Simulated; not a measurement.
# Zn on the Na site in Na₃ScF₆: how the atoms around it move

Zn on the Na site in Na₃ScF₆, a crystal with space group P2₁/c: charge state +1, in a supercell of 40 atoms. The atoms were relaxed with PBEsol.

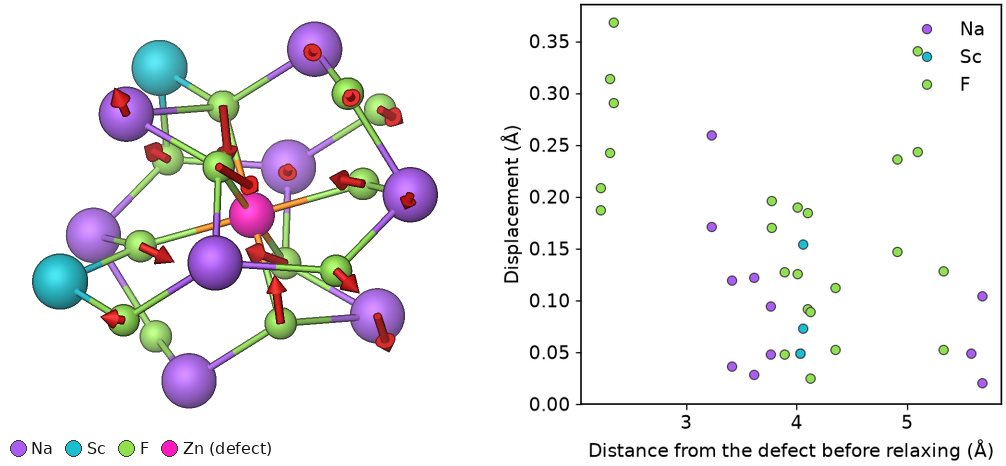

Left: the surroundings of the defect before relaxing, with arrows 4 times as long as the displacements. Right: how far each other atom moves.

The nearest neighbours of the Zn atom are six F. Their distance from it shrinks from 2.29 to 2.07 Å on average. The largest displacement of another atom is 0.37 Å; beyond 4.0 Å, half the shortest distance between a defect and its periodic image, no atom moves by more than 0.35 Å.

Run time: 27 s on 8 threads of Arm Neoverse N1, shared host (relaxation of atoms, PBEsol, Na11Sc4ZnF24, 40 atoms, charge +1, k-mesh 1×1×1, cutoff 420 eV).
